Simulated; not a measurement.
Band-structure calculation of TaPbO₄

TaPbO₄ (6 atoms in the cell), computed with DFT PBE, scalar-relativistic, plane waves, PAW, no spin polarisation.

The structure was made by a generator, so it may or may not be a known phase. Figures and captions count atoms from 1; the log counts them from 0 in places.

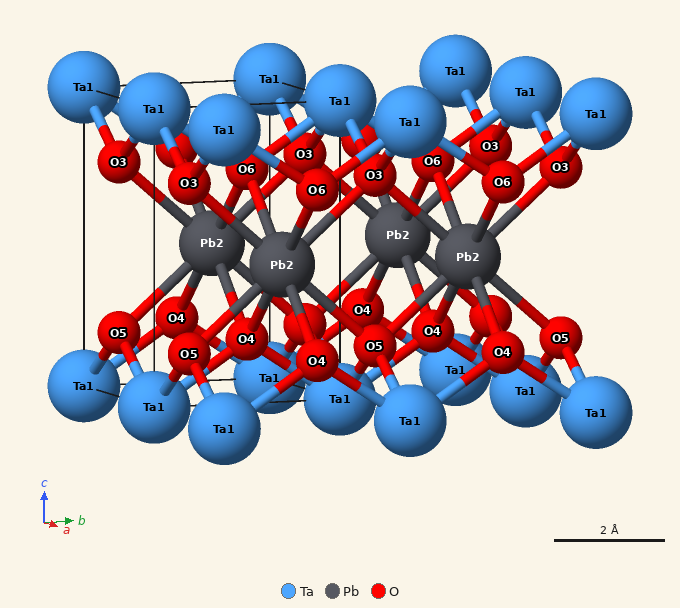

The input geometry (ball-and-stick view of the cell of the calculation, repeated 2 × 2 × 1, seen slightly off an axis; atoms are numbered from 1 in the order of the input). An atom can appear more than once, as a periodic image.

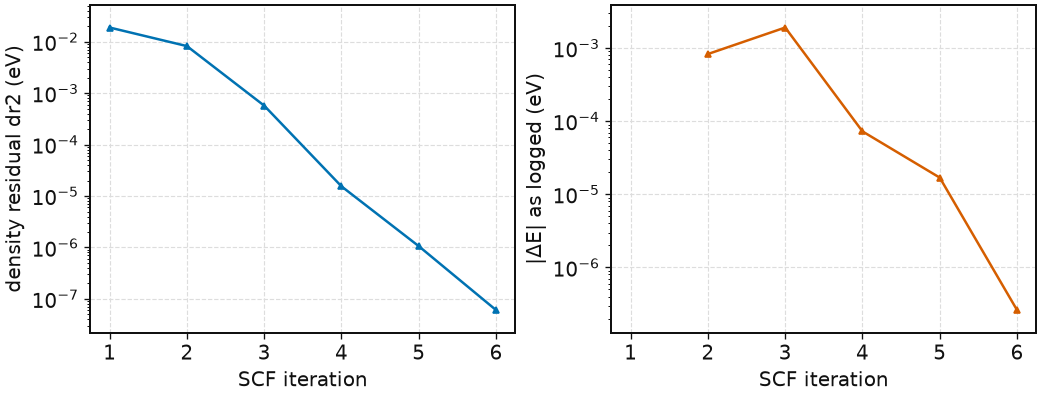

Convergence of the self-consistent field: density residual dr2 and size of the energy change against the SCF iteration. The residual falls at every step.

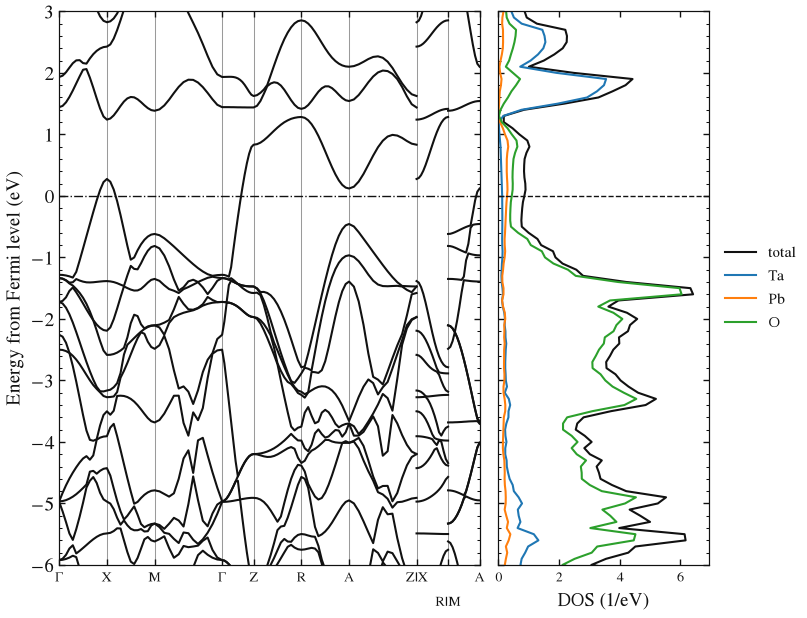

Band structure along Γ–X–M–Γ–Z–R–A–Z|X–R|M–A and density of states (projected on Löwdin-orthogonalised atomic shells), with energies from the Fermi level. Bands cross the Fermi level: a metal at this level of theory.

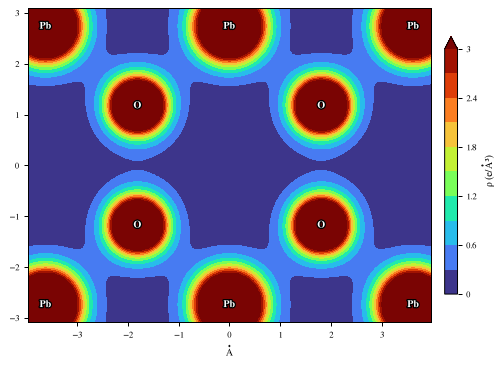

Valence charge density (pseudo) on the (100) plane of the conventional cell. Atoms in the plane: Pb and O. Pb–O (2.39 Å): ρ is about 0.4 e/Å³ halfway. Away from the nuclei the density in this plane falls to 0.02 e/Å³ at its lowest. Core electrons are frozen (PAW), so the fields are smoothed inside the atomic spheres.

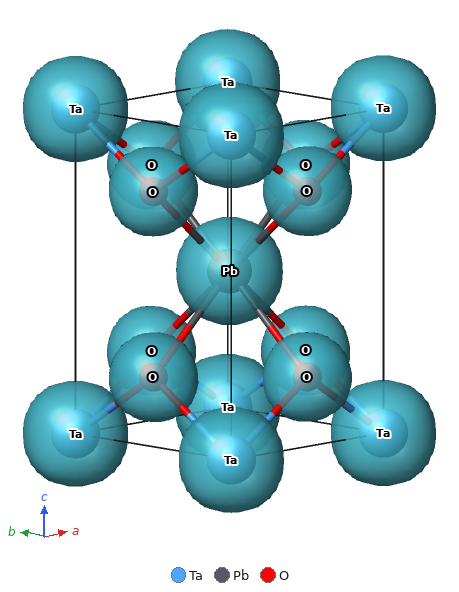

Isosurface of the valence electron density at 1 e/Å³ (cyan), seen at an oblique angle. Sticks mark near contacts. The outline is the cell set on symmetry axes. At this value the density breaks into separate islands; it holds about 70 % of the electrons treated as valence (semicore included). It is pinched off along the Ta–O (2.16 Å) and Pb–O (2.39 Å) contacts. On the grid the lowest density along these lines, outside the cores, is 0.59 e/Å³ (Ta–O, 2.16 Å) and 0.39 e/Å³ (Pb–O, 2.39 Å).

The input that produced these results follows, with the program's output.

The input:
```yaml
crystal:
  lattice:
    - [3.6169082703, 0.0, 0.0]
    - [0.0, 3.6169082703, 0.0]
    - [0.0, 0.0, 5.4752939099]
  atoms:
    - { symbol: Ta, position: [0.0, 0.0, 0.0] }
    - { symbol: Pb, position: [0.5, 0.5, 0.5] }
    - { symbol: O, position: [0.5, 0.0, 0.7854215242] }
    - { symbol: O, position: [0.0, 0.5, 0.2145784758] }
    - { symbol: O, position: [0.5, 0.0, 0.2145784758] }
    - { symbol: O, position: [0.0, 0.5, 0.7854215242] }
basis:
  ecutwfc: 420
kpoints:
  mp_grid: { grid: [10, 10, 8] }
  band_path:
    path:
      - [[0.0, 0.0, 0.0], [0.0, 0.5, 0.0], [0.5, 0.5, 0.0], [0.0, 0.0, 0.0], [0.0, 0.0, 0.5], [0.0, 0.5, 0.5], [0.5, 0.5, 0.5], [0.0, 0.0, 0.5]]
      - [[0.0, 0.5, 0.0], [0.0, 0.5, 0.5]]
      - [[0.5, 0.5, 0.0], [0.5, 0.5, 0.5]]
    npoints: 14
hamiltonian:
  xc: pbe
scf:
  occupations: { method: gaussian, width: 0.1 }
  n_extra_bands: 15
output:
  forces: true
  stress: true
  eigenvalues: true
  populations: true
  dos: { projected: true, de: 0.02, nscf_kmesh: { grid: [12, 12, 10] } }
  bader: true
  write_density: true
  write_potential: true
  elf: true
  volumetric_format: npy
```

Run as:
```bash
dft run input.yaml --threads 1 --pin off --max-ram 2560MiB --backend cpu --events-out ev --progress --plain --runs-dir out
```

Output:
```
scf.n_extra_bands = 15 over 26 filled bands (N_el = 51.0): the run solves 41 bands
Engine: dft, x86_64-unknown-linux-gnu
Pseudopotentials: kind: paw
Pseudopotential: Ta, paw, valence charge 13, recommended cutoff 420 eV (normal), Ta.paw
Pseudopotential: Pb, paw, valence charge 14, recommended cutoff 420 eV (normal), Pb.paw
Pseudopotential: O, paw, valence charge 6, recommended cutoff 420 eV (normal), O.paw
Functional definition: PBE
  parameter kappa = 0.804
  parameter beta = 0.06672455060314922
  exchange = pbe_x(kappa = kappa, mu = beta*pi^2/3)
  correlation = pbe_c(beta = beta)
Crystal: 6 atoms, lattice volume = 71.628 Å³
Basis set: ecut = 420 eV, 1403 PW (Γ), exchange–correlation on 50×50×80 points (8 copies of the dense FFT grid, shifted against one another)
Bands: 41, of which v1, the nominal top of the filled ones, is band 26 counted from 1 (25 counted from 0)
Symmetry: 16 space group operations
Space group: P4/mmm (ITA 123), of the structure as read, at distance tolerance 4.2e-5 Å
k-points: 105 of 800
Non-local potential: Ta, projectors of the file, l = 0: 3, l = 1: 2, l = 2: 2, l = 3: 1
Non-local potential: Pb, projectors of the file, l = 0: 2, l = 1: 2, l = 2: 2, l = 3: 2
Non-local potential: O, projectors of the file, l = 0: 2, l = 1: 2, l = 2: 1
PAW form: soft (Blöchl's): semilocal exchange-correlation on the pseudo side does not see the compensation charge
PAW one-centre angular grid: Ta, 590 points (default); XC on 64 Gauss nodes
PAW one-centre angular grid: Pb, 590 points (default); XC on 64 Gauss nodes
PAW one-centre angular grid: O, 110 points (default); XC on 64 Gauss nodes
Initial density: superposition of atomic densities (neutral atoms: chi_scale 0, normalization atom), corrected by the library's trained network
Initial wavefunctions: pseudopotential atomic-orbital guess
Functional: x = pbe(κ = 0.804, μ = 0.2195149727645171), c = pbe(β = 0.06672455060314922)
SCF iter   1: F=—  HF=-24109.167825 eV  |F-HF|=—  |Δ(HF+E_count)|=         —  Δρ=5.45e-3  dr2=1.88e-2  ethr=1.77e-3  ⟨swp⟩=6.0  Hψ=20770  notcnv=0  defer=367
preconditioner: auto → LDOS  [metal: Δε(μ)=0.014 eV  Ē_g=18.075 eV  σ=0.100 eV  W_gap=0.08  n_scr=20 (ndim 8)  ℏωp=28.8 eV  f_vac=0.040  D(μ)=1.14/eV (n_scr^D=2)  β→1.0]
SCF iter   2: F=—  HF=-24109.168654 eV  |F-HF|=—  |Δ(HF+E_count)|=   8.29e-4  Δρ=2.66e-3  dr2=8.19e-3  ethr=3.68e-5  ⟨swp⟩=2.0  Hψ=6943  notcnv=0  defer=676
SCF iter   3: F=—  HF=-24109.166741 eV  |F-HF|=—  |Δ(HF+E_count)|=   1.91e-3  Δρ=7.95e-4  dr2=5.70e-4  ethr=1.61e-5  ⟨swp⟩=2.0  Hψ=4737  notcnv=0  defer=676
SCF iter   4: F=—  HF=-24109.166668 eV  |F-HF|=—  |Δ(HF+E_count)|=   7.25e-5  Δρ=1.59e-4  dr2=1.54e-5  ethr=1.12e-6  ⟨swp⟩=2.0  Hψ=4682  notcnv=0  defer=676
SCF iter   5: F=—  HF=-24109.166685 eV  |F-HF|=—  |Δ(HF+E_count)|=   1.69e-5  Δρ=4.54e-5  dr2=1.06e-6  ethr=3.01e-8  ⟨swp⟩=2.0  Hψ=5627  notcnv=0  defer=676
SCF iter   6: F=-24109.166686 eV  HF=-24109.166686 eV  |F-HF|=4.94e-8  |Δ(HF+E_count)|=   2.61e-7  Δρ=7.83e-6  dr2=6.08e-8  ethr=1.96e-10  ⟨swp⟩=18.4  Hψ=37695  notcnv=0
SCF 1 converged in 6 iterations: F = -24109.166686 eV  dr2 = 6.08e-8
  greatest PAW one-centre occupation: 0.999 electrons in one spin orbital (limit 2), on the Ta atom at site 0 (counted from 0), in its partial waves of l = 0
NSCF: frozen V_eff on 129 k-points
NSCF: frozen V_eff on 168 k-points
SCF converged after 6 iterations
Free energy (F): -24109.166686 eV
Harris-Foulkes:  -24109.166686 eV  (|F-HF|=4.94e-8)
Internal energy: -24109.160975 eV  (E = F + TS)
E sigma→0 (E₀):  -24109.163830 eV
Entropy (-TS):   -0.005711 eV (-0.952 meV/atom)
Fermi energy:    12.338630 eV
--- Per-component energies (eV) ---
  E_band       = -130.270811
  E_kinetic    = 1351.565028
  E_local      = -2737.260961  (includes V_loc(G=0)·N_el)
  E_nonlocal   = 557.328691
  E_hartree    = 1001.742445
  E_xc         = -732.490000
  E_vxc        = -711.086765  (∫ρ·V_xc dr)
  E_paw        = -19436.717577  (= ΣΔE_a)
  E_vpaw       = -594.307908  (= ΣTr[D̂ρ^β])
  E_aug_tail   = 0.009929  (compensation charges beyond the density's cutoff)
  E_ewald      = -4113.338530
  E_smearing   = -0.005711  (= −TS)
  E_closure    = 0.000000  (closes the sum)
  Σ components = -24109.166686   (vs F -24109.166686, Δ=0.00e0)
--- Forces (eV/Å), atoms counted from 1 ---
  atom   1  Ta    -0.00000000     0.00000000     0.00000000
  atom   2  Pb     0.00000000     0.00000000     0.00000000
  atom   3  O      0.00000000     0.00000000    -0.00495775
  atom   4  O      0.00000000     0.00000000     0.00495775
  atom   5  O      0.00000000     0.00000000     0.00495775
  atom   6  O      0.00000000     0.00000000    -0.00495775
  max |Σ_I F_I| component: 6.94e-17 eV/Å
--- Stress (GPa, compression-positive) ---
       -0.002679       0.000000       0.000000
        0.000000      -0.002679       0.000000
        0.000000       0.000000       0.015013
  P = ⅓ Tr σ = 0.0032 GPa (0.032 kbar)
--- Band table (eV; the first three rows and the last of 105) ---
  k-point 0: bands = ["-57.1715", "-23.6387", "-23.4399", "-23.4399", "-7.5147", "-5.9454", "-5.8268", "-4.3293", "-3.7627", "-3.7627", "-3.7358", "-3.7325", "-3.5010", "3.1641", "6.4181", "6.4181", "7.3641", "7.3733", "7.3733", "9.8391", "10.0810", "10.6142", "10.6142", "11.0024", "11.0024", "11.0560", "13.7818", "14.2720", "18.5245", "18.9894", "18.9894", "19.0889", "19.1248", "19.1248", "20.1612", "21.2148", "23.3211", "27.4949", "27.6029", "27.8593", "27.8593"]
  k-point 1: bands = ["-57.1715", "-23.6388", "-23.4399", "-23.4399", "-7.4766", "-5.9083", "-5.8892", "-4.4695", "-3.7625", "-3.7625", "-3.7355", "-3.7324", "-3.3915", "3.3184", "6.3302", "6.3302", "7.3730", "7.5053", "7.5053", "8.8289", "10.5988", "10.5988", "10.9694", "10.9694", "11.0125", "11.0351", "13.7810", "14.2748", "18.5611", "18.5678", "18.5678", "18.6987", "19.5998", "19.5998", "20.2187", "21.5068", "23.3402", "27.5371", "27.7458", "27.7458", "27.9180"]
  k-point 2: bands = ["-57.1715", "-23.6390", "-23.4399", "-23.4399", "-7.3713", "-6.0515", "-5.7987", "-4.7565", "-3.7619", "-3.7619", "-3.7348", "-3.7324", "-3.1983", "3.7548", "6.1714", "6.1714", "7.3960", "7.7089", "7.7806", "7.7806", "10.5355", "10.5355", "10.9069", "10.9069", "10.9077", "11.9928", "13.7790", "14.2486", "18.0787", "18.1891", "18.1891", "18.6483", "20.1072", "20.1148", "20.1148", "22.0162", "23.6549", "27.4675", "27.4675", "27.6439", "28.2144"]
  k-point 104: bands = ["-57.1668", "-23.5921", "-23.5696", "-23.5696", "-6.0824", "-6.0824", "-5.6227", "-5.6227", "-3.8886", "-3.6607", "-3.6468", "-3.0549", "-3.0549", "3.9582", "5.1420", "5.4577", "7.3882", "8.3243", "8.3243", "8.6383", "8.6383", "8.6774", "10.9460", "11.3723", "11.8813", "12.4584", "13.8804", "14.4386", "15.8012", "15.8012", "18.2169", "19.2050", "19.2050", "19.3346", "22.4032", "24.4644", "24.7492", "26.0554", "26.0554", "28.1073", "29.6287"]
--- Löwdin populations: 6 sites ---
  site symbol       q [e]
     0     Ta     11.2105
     1     Pb     12.8162
     2      O      6.6852
     3      O      6.6852
     4      O      6.6852
     5      O      6.6852
  spilling = 0.004558 (of n_electrons = 51.000000)
--- Bader charges: 6 sites ---
  site symbol  charge [e]  shift [e]
     0     Ta      2.8834     0.0002
     1     Pb      1.7242     0.0008
     2      O     -1.1519     0.0002
     3      O     -1.1519     0.0002
     4      O     -1.1519     0.0002
     5      O     -1.1519     0.0002
  estimated error of the sums over rays = 9.4e-4 e
```

File bader_charges.tsv:
```
# site	symbol	x_ang	y_ang	z_ang	partial_charge_e	electrons	volume_ang3	relative_density_drop	shared_charge_e	partial_wave_shift_e
# quadrature_error_electrons = 9.4e-4
0	Ta	0.0000	0.0000	0.0000	2.88343	70.11657	9.83	-	2.88343	0.00019
1	Pb	1.8085	1.8085	2.7376	1.72416	80.27584	16.05	-	1.72416	0.00076
2	O	1.8085	0.0000	4.3004	-1.15190	9.15190	11.44	-	-1.15190	0.00024
3	O	0.0000	1.8085	1.1749	-1.15189	9.15189	11.44	-	-1.15189	0.00024
4	O	1.8085	0.0000	1.1749	-1.15189	9.15189	11.44	-	-1.15189	0.00024
5	O	0.0000	1.8085	4.3004	-1.15189	9.15189	11.44	-	-1.15189	0.00024
```

File populations.tsv:
```
# site	symbol	l	j	q
# orbitals = lowdin
# n_electrons = 51.000000
# spilling = 0.004558
0	Ta	0_5S	-	1.969820
0	Ta	0_6S	-	0.486058
0	Ta	1_5P	-	5.988178
0	Ta	2_5D	-	2.766423
1	Pb	0_6S	-	1.542129
1	Pb	1_6P	-	1.281082
1	Pb	2_5D	-	9.992975
2	O	0_2S	-	1.776807
2	O	1_2P	-	4.908414
3	O	0_2S	-	1.776807
3	O	1_2P	-	4.908414
4	O	0_2S	-	1.776807
4	O	1_2P	-	4.908414
5	O	0_2S	-	1.776807
5	O	1_2P	-	4.908414
```

Summary:

```tsv
quantity	value
outcome	converged
space group (tolerance 0.01 Å)	P4/mmm (123)
electrons treated	51
free energy	−24109.1667 eV
Fermi energy	12.339 eV
gap on the k-point mesh	none (metallic)
pressure	0.00 GPa
largest force (length of the vector)	0.005 eV/Å
hardware	1 thread of Intel Xeon @ 2.50GHz (Skylake/Cascade Lake), 189 GiB of memory available, shared host
wall time	2.9 min
peak memory	0.61 GiB
```

Notes:

Spin–orbit coupling is left out, which matters for Pb and Ta. The cell holds an odd number of electrons but the run has no spin polarisation, so a band is left half filled.
